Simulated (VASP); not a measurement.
# Ba2H3NO6: formation energy of interstitial F, part 5 of 9

Wanted: what interstitial F costs in Ba2H3NO6 and how the lattice relaxes round it. The start is a cell from a database of measured crystal structures.

VASP 6.6.1, plane waves and PAW; the level of theory is named at each step.

So far. Step 2 (Relaxing the host crystal): The run ended after 29 ionic steps, 3.110 eV below its first step, once forces and stress met EDIFFG = -0.03. Step 3 (Relax the host again, on a new basis): The start already met the threshold, so nothing moved.

## (5) The supercell without the defect

Level of this step: PBE; plane waves and PAW (Ba_sv, O, N, H) (VASP).

System of this step: Ba2H3NO6. It takes space group P-62m (No. 189, hexagonal). The conventional cell has a = 7.072 Å, b = 7.072 Å, c = 3.840 Å, α = 90.00°, β = 90.00°, γ = 120.00°. Nearest to Ba lie 9 O at 2.82 to 3.05 Å and 6 H at 3.10 Å. O has 1 H at 0.98 Å and 4 Ba at 2.82 Å nearest. O has 1 N at 1.27 Å and 4 H at 2.72 Å and 2 Ba at 3.05 Å nearest. Nearest to N lie 3 O at 1.27 Å. Nearest to H lie 5 O at 0.98 to 2.72 Å and 2 N at 2.93 Å and 4 Ba at 3.10 Å. Farther neighbours and most contacts between anions are not listed.

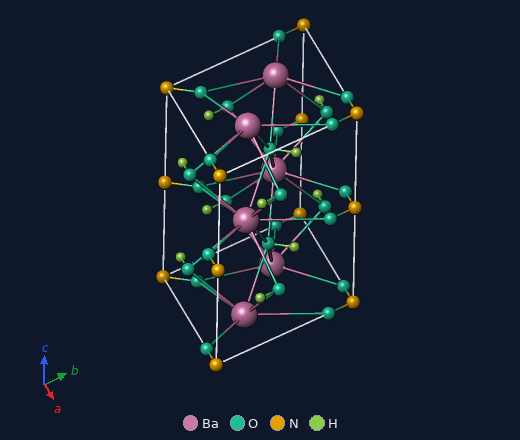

The cell of this step (barium pink, oxygen teal, nitrogen orange, hydrogen green). Some periodic images of atoms are drawn too.

The same cell, mesh and cutoff without the defect give the energy to subtract and, in a gapped host, the band edges to count from, so that most errors cancel.

File INCAR:

```
SYSTEM = Ba2H3NO6
PREC = Normal
ENCUT = 400
EDIFF = 1E-05
NELM = 120
ISMEAR = 0
SIGMA = 0.05
LREAL = Auto
ALGO = Fast
GGA = PE
NBANDS = 88
LORBIT = 11
LWAVE = .FALSE.
LCHARG = .FALSE.
NCORE = 4
```

File POSCAR:

```
Ba2H3NO6
1.0
    7.0720693594      0.0000000000      0.0000000000
   -3.5360346797      6.1245917225      0.0000000000
    0.0000000000      0.0000000000      7.6799165678
Ba O N H
4 12 2 6
Direct
    0.6666666667      0.3333333333      0.0000000000
    0.6666666667      0.3333333333      0.5000000000
    0.3333333333      0.6666666667      0.0000000000
    0.3333333333      0.6666666667      0.5000000000
    0.0000000000      0.4518617450      0.2500000000
    0.0000000000      0.4518617450      0.7500000000
    0.5481382550      0.5481382550      0.2500000000
    0.5481382550      0.5481382550      0.7500000000
    0.4518617450      0.0000000000      0.2500000000
    0.4518617450      0.0000000000      0.7500000000
    0.8205211143      0.0000000000      0.0000000000
    0.8205211143      0.0000000000      0.5000000000
    0.0000000000      0.8205211143      0.0000000000
    0.0000000000      0.8205211143      0.5000000000
    0.1794788857      0.1794788857      0.0000000000
    0.1794788857      0.1794788857      0.5000000000
    0.0000000000      0.0000000000      0.0000000000
    0.0000000000      0.0000000000      0.5000000000
    0.0000000000      0.3137930487      0.2500000000
    0.0000000000      0.3137930487      0.7500000000
    0.6862069513      0.6862069513      0.2500000000
    0.6862069513      0.6862069513      0.7500000000
    0.3137930487      0.0000000000      0.2500000000
    0.3137930487      0.0000000000      0.7500000000
```

File KPOINTS:

```
Automatic mesh
0
Gamma
2 2 2
0 0 0
```

PAW data sets: Ba_sv, O, N and H (PBE family, release 64).

The run is started by

```console
> mpirun -np 4 vasp_std
```

Output:

```text
[banner, memory and clock lines left out]
running    4 mpi-ranks, on    1 nodes
 distrk:  each k-point on    4 cores,    1 groups
 distr:  one band on    4 cores,    1 groups

 POSCAR found type information on POSCAR BaO N H
 POSCAR found :  4 types and      24 ions
 LDA part: xc-table for (Slater+PW92), standard interpolation
 POSCAR, INCAR and KPOINTS ok, starting setup
 FFT: planning ... GRIDC
 FFT: planning ... GRID_SOFT
 FFT: planning ... GRID
 WAVECAR not read
 entering main loop
       N       E                     dE             d eps       ncg     rms          rms(c)
DAV:   1     0.760660677439E+03    0.76066E+03   -0.55634E+04   704   0.109E+03
DAV:   2    -0.932605490759E+02   -0.85392E+03   -0.81792E+03   920   0.280E+02
DAV:   3    -0.157575349209E+03   -0.64315E+02   -0.63798E+02   888   0.804E+01
DAV:   4    -0.159761485370E+03   -0.21861E+01   -0.21822E+01  1080   0.120E+01
DAV:   5    -0.159805116276E+03   -0.43631E-01   -0.43624E-01   904   0.159E+00    0.267E+01
RMM:   6    -0.141528789517E+03    0.18276E+02   -0.69188E+01   772   0.215E+01    0.108E+01
RMM:   7    -0.141489964939E+03    0.38825E-01   -0.65450E+00   885   0.663E+00    0.719E+00
RMM:   8    -0.141164904346E+03    0.32506E+00   -0.17562E+00   867   0.459E+00    0.163E+00
RMM:   9    -0.141140851401E+03    0.24053E-01   -0.53424E-01   952   0.167E+00    0.687E-01
RMM:  10    -0.141150188767E+03   -0.93374E-02   -0.11834E-01   983   0.863E-01    0.249E-01
RMM:  11    -0.141153260708E+03   -0.30719E-02   -0.35602E-02  1023   0.425E-01    0.171E-01
RMM:  12    -0.141153763277E+03   -0.50257E-03   -0.10324E-02  1053   0.202E-01    0.675E-02
RMM:  13    -0.141154162866E+03   -0.39959E-03   -0.39332E-03  1053   0.113E-01    0.488E-02
RMM:  14    -0.141154263150E+03   -0.10028E-03   -0.16263E-03  1015   0.723E-02    0.213E-02
RMM:  15    -0.141154339671E+03   -0.76520E-04   -0.82205E-04   920   0.397E-02    0.120E-02
RMM:  16    -0.141154371108E+03   -0.31438E-04   -0.29061E-04   808   0.236E-02    0.109E-02
RMM:  17    -0.141154385785E+03   -0.14676E-04   -0.15856E-04   772   0.163E-02    0.756E-03
RMM:  18    -0.141154392948E+03   -0.71633E-05   -0.68832E-05   740   0.108E-02
   1 F= -.14115439E+03 E0= -.14115439E+03  d E =-.134391E-11
```

Wall time 33 s (4 MPI ranks of Intel Xeon Platinum 8259CL at 2.50GHz (Skylake/Cascade Lake), shared host); peak memory 0.57 GiB.

Parts of OUTCAR (step 5):

```text
   k-points           NKPTS =      4   k-points in BZ     NKDIM =      4   number of bands    NBANDS=     88

   ENCUT  =  400.0 eV  29.40 Ry    5.42 a.u.  11.53 11.53 12.52*2*pi/ulx,y,z

   NELECT =     128.0000    total number of electrons

 E-fermi :   0.0616

 k-point     1 :       0.0000    0.0000    0.0000
  band No.  band energies     occupation
    ...
     60      -0.6111      2.00000
     61      -0.2951      2.00000
     62      -0.2949      2.00000
     63      -0.1779      2.00000
     64      -0.1731      2.00000
     65       2.6782      0.00000
     66       3.1379      0.00000
     67       4.3699      0.00000
     68       4.8057      0.00000
     69       6.4329      0.00000
    ...

  Total       -7.9772541     -7.9772541     -8.6513625      0.0000000      0.0000000     -0.0000000
  in kB      -38.4223435    -38.4223435    -41.6691784      0.0000000      0.0000000     -0.0000000
  external PRESSURE =     -39.5046218 kB  Pullay stress =       0.0000000 kB

 POSITION                                       TOTAL-FORCE (eV/Angst)
 -----------------------------------------------------------------------------------
      3.53603      2.04153      0.00000        -0.000000     -0.000000     -0.000000
      3.53603      2.04153      3.83996        -0.000000     -0.000000     -0.000000
     -0.00000      4.08306      0.00000        -0.000000     -0.000000     -0.000000
     -0.00000      4.08306      3.83996        -0.000000     -0.000000     -0.000000
     -1.59780      2.76747      1.91998        -0.009648      0.016711      0.000000
     -1.59780      2.76747      5.75994        -0.009648      0.016711     -0.000000
      1.93824      3.35712      1.91998        -0.009648     -0.016711      0.000000
      1.93824      3.35712      5.75994        -0.009648     -0.016711     -0.000000
      3.19560      0.00000      1.91998         0.019296     -0.000000     -0.000000
      3.19560      0.00000      5.75994         0.019296     -0.000000     -0.000000
      5.80278      0.00000      0.00000        -0.058613     -0.000000     -0.000000
      5.80278      0.00000      3.83996        -0.058613     -0.000000     -0.000000
     -2.90139      5.02536      0.00000         0.029306     -0.050760      0.000000
     -2.90139      5.02536      3.83996         0.029306     -0.050760     -0.000000
      0.63464      1.09923      0.00000         0.029306      0.050760     -0.000000
      0.63464      1.09923      3.83996         0.029306      0.050760      0.000000
      0.00000      0.00000      0.00000        -0.000000     -0.000000     -0.000000
      0.00000      0.00000      3.83996        -0.000000     -0.000000     -0.000000
     -1.10958      1.92185      1.91998         0.022694     -0.039307     -0.000000
     -1.10958      1.92185      5.75994         0.022694     -0.039307     -0.000000
      2.42645      4.20274      1.91998         0.022694      0.039307     -0.000000
      2.42645      4.20274      5.75994         0.022694      0.039307     -0.000000
      2.21917      0.00000      1.91998        -0.045388     -0.000000     -0.000000
      2.21917      0.00000      5.75994        -0.045388     -0.000000     -0.000000
 -----------------------------------------------------------------------------------
    total drift:                                0.000369      0.000639     -0.000028

  FREE ENERGIE OF THE ION-ELECTRON SYSTEM (eV)
  ---------------------------------------------------
  free  energy   TOTEN  =      -141.1543929479 eV

  energy  without entropy=     -141.1543929479  energy(sigma->0) =     -141.15439295

[... 1 part as in an earlier step ...]

[... 12 further parts left out ...]
```

Numbers from this step:

| Property | Result |
| --- | --- |
| electronic cycles | 18 |
| electrons | 128 |
| free energy (TOTEN) | -141.1544 eV |
| Fermi energy | 0.0616 eV |
| gap on the k-mesh | 2.851 eV |

Force by atom:

```
atom  x (eV/Å)  y (eV/Å)  z (eV/Å)    size
 Ba1    0.0000    0.0000    0.0000  0.0000
 Ba2    0.0000    0.0000    0.0000  0.0000
 Ba3    0.0000    0.0000    0.0000  0.0000
 Ba4    0.0000    0.0000    0.0000  0.0000
  O5   -0.0096    0.0167    0.0000  0.0193
  O6   -0.0096    0.0167    0.0000  0.0193
  O7   -0.0096   -0.0167    0.0000  0.0193
  O8   -0.0096   -0.0167    0.0000  0.0193
  O9    0.0193    0.0000    0.0000  0.0193
 O10    0.0193    0.0000    0.0000  0.0193
 O11   -0.0586    0.0000    0.0000  0.0586
 O12   -0.0586    0.0000    0.0000  0.0586
 O13    0.0293   -0.0508    0.0000  0.0586
 O14    0.0293   -0.0508    0.0000  0.0586
 O15    0.0293    0.0508    0.0000  0.0586
 O16    0.0293    0.0508    0.0000  0.0586
 N17    0.0000    0.0000    0.0000  0.0000
 N18    0.0000    0.0000    0.0000  0.0000
 H19    0.0227   -0.0393    0.0000  0.0454
 H20    0.0227   -0.0393    0.0000  0.0454
 H21    0.0227    0.0393    0.0000  0.0454
 H22    0.0227    0.0393    0.0000  0.0454
 H23   -0.0454    0.0000    0.0000  0.0454
 H24   -0.0454    0.0000    0.0000  0.0454
```

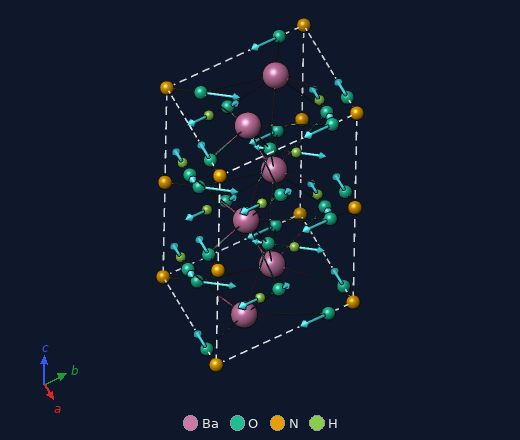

Force as arrows, the longest 0.0586 eV/Å. Some periodic images of atoms are drawn too.

No direct gap is given, since this cell folds other wave vectors onto the zone centre.

At this cutoff and mesh the cell shows a pressure of -4.0 GPa, where the relaxation had removed it: an error of the smaller basis, which host and defect cells share.

The perfect cell has a gap of 2.85 eV on this mesh, with its valence-band top at -0.173 eV, and charged states follow.

## (6) Relaxing the atoms

This step: PBE; plane waves and PAW (F) (VASP 6.6.1).

System of this step: F2. The cell holds 2 atoms: 2 F. Cell: a = 11.000 Å, b = 11.500 Å, c = 14.000 Å, α = 90.0°, β = 90.0°, γ = 90.0°. Vacuum lies along a, b and c.

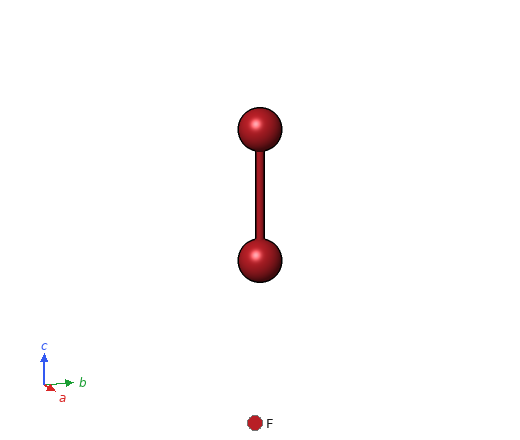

The cell of this step (fluorine red).

The reference for F is the F2 molecule, relaxed in a box at the cutoff of the large cell.

File INCAR:

```
SYSTEM = F
PREC = Normal
ENCUT = 400
EDIFF = 1E-05
NELM = 120
ISMEAR = 0
SIGMA = 0.01
LREAL = Auto
ALGO = Fast
GGA = PE
NBANDS = 13
LORBIT = 11
LWAVE = .FALSE.
LCHARG = .FALSE.
NCORE = 4
IBRION = 2
NSW = 20
ISIF = 2
EDIFFG = -0.03
POTIM = 0.4
MAXMIX = 40
ISYM = 0
```

File POSCAR:

```
F
1.0
   11.0000000000      0.0000000000      0.0000000000
    0.0000000000     11.5000000000      0.0000000000
    0.0000000000      0.0000000000     14.0000000000
F
2
Direct
    0.5000000000      0.5000000000      0.4496428600
    0.5000000000      0.5000000000      0.5503571400
```

File KPOINTS:

```
Automatic mesh
0
Gamma
1 1 1
0 0 0
```

The projector-augmented-wave data sets are F (PBE family, release 64).

The run is started by

```console
> mpirun -np 4 vasp_gam
```

Output:

```text
[banner, memory and clock lines left out]
running    4 mpi-ranks, on    1 nodes
 distrk:  each k-point on    4 cores,    1 groups
 distr:  one band on    4 cores,    1 groups

 POSCAR found type information on POSCAR F
 POSCAR found :  1 types and       2 ions
|                                                                             |
|               ----> ADVICE to this user running VASP <----                  |
|                                                                             |
|     You have a (more or less) 'small supercell' and for smaller cells       |
|     it is recommended to use the reciprocal-space projection scheme!        |
|     The real-space optimization is not efficient for small cells and it     |
|     is also less accurate ...                                               |
|     Therefore, set LREAL=.FALSE. in the INCAR file.                         |
|                                                                             |

 LDA part: xc-table for (Slater+PW92), standard interpolation
 POSCAR, INCAR and KPOINTS ok, starting setup
 FFT: planning ... GRIDC
 FFT: planning ... GRID_SOFT
 FFT: planning ... GRID
 WAVECAR not read
 entering main loop
       N       E                     dE             d eps       ncg     rms          rms(c)
DAV:   1     0.189296395933E+03    0.18930E+03   -0.29633E+03    34   0.491E+02
DAV:   2     0.591960876292E+02   -0.13010E+03   -0.12585E+03    52   0.987E+01
DAV:   3    -0.237328377163E+01   -0.61569E+02   -0.61260E+02    44   0.122E+02
DAV:   4    -0.443607199619E+01   -0.20628E+01   -0.20627E+01    34   0.295E+01
DAV:   5    -0.443905642305E+01   -0.29844E-02   -0.29834E-02    44   0.959E-01    0.797E+00
RMM:   6    -0.371237006767E+01    0.72669E+00   -0.24261E-01    26   0.425E+00    0.444E+00
RMM:   7    -0.355320289207E+01    0.15917E+00   -0.34089E-01    26   0.522E+00    0.508E-01
RMM:   8    -0.354937930986E+01    0.38236E-02   -0.18651E-02    26   0.129E+00    0.730E-02
RMM:   9    -0.354986685752E+01   -0.48755E-03   -0.15927E-03    26   0.346E-01    0.404E-02
RMM:  10    -0.355034545660E+01   -0.47860E-03   -0.35560E-04    26   0.157E-01    0.175E-02
RMM:  11    -0.355051922309E+01   -0.17377E-03   -0.73600E-05    25   0.606E-02    0.698E-03
RMM:  12    -0.355072956516E+01   -0.21034E-03   -0.38456E-05    24   0.394E-02    0.612E-03
RMM:  13    -0.355080766342E+01   -0.78098E-04   -0.11877E-05    19   0.247E-02    0.534E-03
RMM:  14    -0.355095831884E+01   -0.15066E-03   -0.16733E-05    19   0.201E-02    0.217E-03
RMM:  15    -0.355098790341E+01   -0.29585E-04   -0.39002E-06    19   0.126E-02    0.200E-03
RMM:  16    -0.355101443023E+01   -0.26527E-04   -0.17332E-06    17   0.745E-03    0.121E-03
RMM:  17    -0.355102777613E+01   -0.13346E-04   -0.60379E-07    18   0.604E-03    0.620E-04
RMM:  18    -0.355103379333E+01   -0.60172E-05    0.00000E+00    12   0.302E-03
   1 F= -.35510338E+01 E0= -.35510338E+01  d E =-.355103E+01
 curvature:   0.00 expect dE= 0.000E+00 dE for cont linesearch  0.000E+00
 trial: gam= 0.00000 g(F)=  0.181E-01 g(S)=  0.000E+00 ort = 0.000E+00 (trialstep = 0.100E+01)
 search vector abs. value=  0.181E-01
 bond charge predicted
       N       E                     dE             d eps       ncg     rms          rms(c)
DAV:   1    -0.353944250637E+01    0.11585E-01   -0.55090E+00    36   0.206E+01    0.743E-01
RMM:   2    -0.353734677567E+01    0.20957E-02   -0.58176E-02    26   0.217E+00    0.532E-01
RMM:   3    -0.354280786707E+01   -0.54611E-02   -0.90757E-03    26   0.893E-01    0.142E-01
RMM:   4    -0.354250505517E+01    0.30281E-03   -0.50535E-03    26   0.567E-01    0.479E-02
RMM:   5    -0.354362823958E+01   -0.11232E-02   -0.87570E-04    26   0.247E-01    0.529E-02
RMM:   6    -0.354366962573E+01   -0.41386E-04   -0.19940E-04    26   0.113E-01    0.481E-03
RMM:   7    -0.354371188490E+01   -0.42259E-04   -0.50382E-05    25   0.559E-02    0.126E-02
RMM:   8    -0.354374817063E+01   -0.36286E-04   -0.19471E-05    19   0.366E-02    0.347E-03
RMM:   9    -0.354375806958E+01   -0.98990E-05   -0.11931E-06    19   0.852E-03
   2 F= -.35437581E+01 E0= -.35437581E+01  d E =0.727572E-02
 trial-energy change:    0.007276  1 .order    0.006291   -0.018066    0.030649
 step:   0.3435(harm=  0.3709)  dis= 0.00641  next Energy=    -3.554097 (dE=-0.306E-02)
 bond charge predicted
       N       E                     dE             d eps       ncg     rms          rms(c)
DAV:   1    -0.355208679281E+01   -0.83386E-02   -0.23671E+00    26   0.135E+01    0.481E-01
RMM:   2    -0.355246342907E+01   -0.37664E-03   -0.26939E-02    26   0.150E+00    0.686E-02
RMM:   3    -0.355397962664E+01   -0.15162E-02   -0.18337E-03    26   0.405E-01    0.160E-02
RMM:   4    -0.355409165950E+01   -0.11203E-03   -0.15839E-04    24   0.106E-01    0.746E-03
RMM:   5    -0.355410300532E+01   -0.11346E-04   -0.22751E-05    21   0.393E-02    0.377E-03
RMM:   6    -0.355410361161E+01   -0.60630E-06   -0.45323E-06    19   0.157E-02
   3 F= -.35541036E+01 E0= -.35541036E+01  d E =-.306982E-02
 curvature:  -0.19 expect dE=-0.596E-07 dE for cont linesearch -0.596E-07
 trial: gam=-0.00420 g(F)=  0.322E-06 g(S)=  0.000E+00 ort = 0.763E-04 (trialstep = 0.869E+00)
 search vector abs. value=  0.106E-09
 reached required accuracy - stopping structural energy minimisation
```

The job ended after 21 s (4 MPI ranks; peak memory 0.84 GiB).

Parts of OUTCAR (step 6):

```text
   k-points           NKPTS =      1   k-points in BZ     NKDIM =      1   number of bands    NBANDS=     13

   ENCUT  =  400.0 eV  29.40 Ry    5.42 a.u.  17.94 18.75 22.83*2*pi/ulx,y,z

   NELECT =      14.0000    total number of electrons

 E-fermi :  -9.3922

 k-point     1 :       0.0000    0.0000    0.0000
  band No.  band energies     occupation
    ...
      3     -15.4026      2.00000
      4     -12.7344      2.00000
      5     -12.7329      2.00000
      6      -9.4402      2.00000
      7      -9.4386      2.00000
      8      -6.1018      0.00000
      9      -0.2861      0.00000
     10       0.5076      0.00000
     11       0.5819      0.00000
     12       0.9141      0.00000
    ...

  Total       -2.9139246     -2.8466533     -1.8343005      0.0000006     -0.0000013      0.0000005
  in kB       -2.6361513     -2.5752927     -1.6594436      0.0000006     -0.0000011      0.0000005
  external PRESSURE =      -2.2902959 kB  Pullay stress =       0.0000000 kB

 POSITION                                       TOTAL-FORCE (eV/Angst)
 -----------------------------------------------------------------------------------
      5.50000      5.75000      6.28859        -0.000000      0.000001     -0.002042
      5.50000      5.75000      7.71141         0.000000     -0.000001      0.002042
 -----------------------------------------------------------------------------------
    total drift:                                0.000001     -0.000004     -0.000011

  FREE ENERGIE OF THE ION-ELECTRON SYSTEM (eV)
  ---------------------------------------------------
  free  energy   TOTEN  =        -3.5541036116 eV

  energy  without entropy=       -3.5541036116  energy(sigma->0) =       -3.55410361

[... 1 part as in an earlier step ...]

[... 7 further parts left out ...]
```

Relaxation path:

```
step  energy less that of the first step (eV)  largest force (eV/Å)
   1                                   0.0000                0.4838
   2                                   0.0073                0.8207
   3                                  -0.0031                0.0020
```

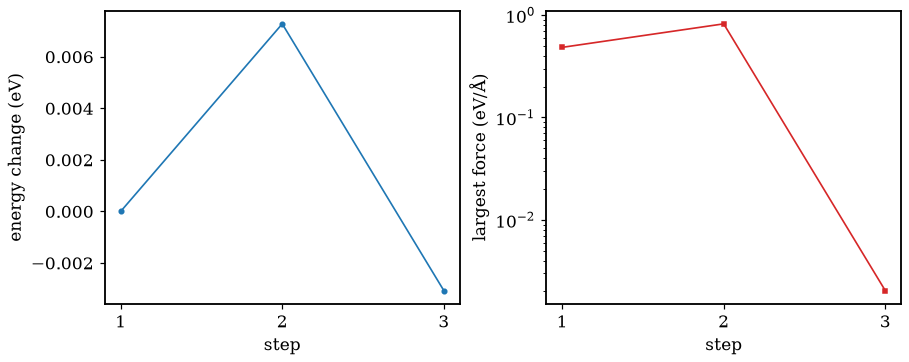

Energy and largest force along the relaxation.

Final coordinates:

```
F
1.0
    11.00000    0.00000    0.00000
     0.00000   11.50000    0.00000
     0.00000    0.00000   14.00000
F
2
Cartesian
  5.5000 5.7500 6.2886
  5.5000 5.7500 7.7114
```

Numbers from this step:

- electronic cycles: 33
- electrons: 14
- free energy (TOTEN): -3.554 eV
- gap between the highest filled and lowest empty level: 3.337 eV

The run ended after 3 ionic steps, 0.003 eV below its first step, once the forces on the free atoms met EDIFFG = -0.03.

Energy at zero smearing: -3.55410 eV.

(Continued in part 6 of 9.)

[Lines on the potential files, build, host, timing and source positions are cut from VASP's logs without a mark.]

[Logs are printed without paths, hosts, clocks, repeated set-up lines and the standing remarks that a program may print on its own settings, such as how far it seeks lower states.]

[Hosts, paths, dates, database ids (printed as entryN), source tags and the programs' standing remarks are cut or masked in the printed files.]

[Runs that stopped without an error message from VASP are left out.]

[In band tables of VASP the shares of atoms and orbitals are scaled to a sum of 1 inside the atoms' spheres.]
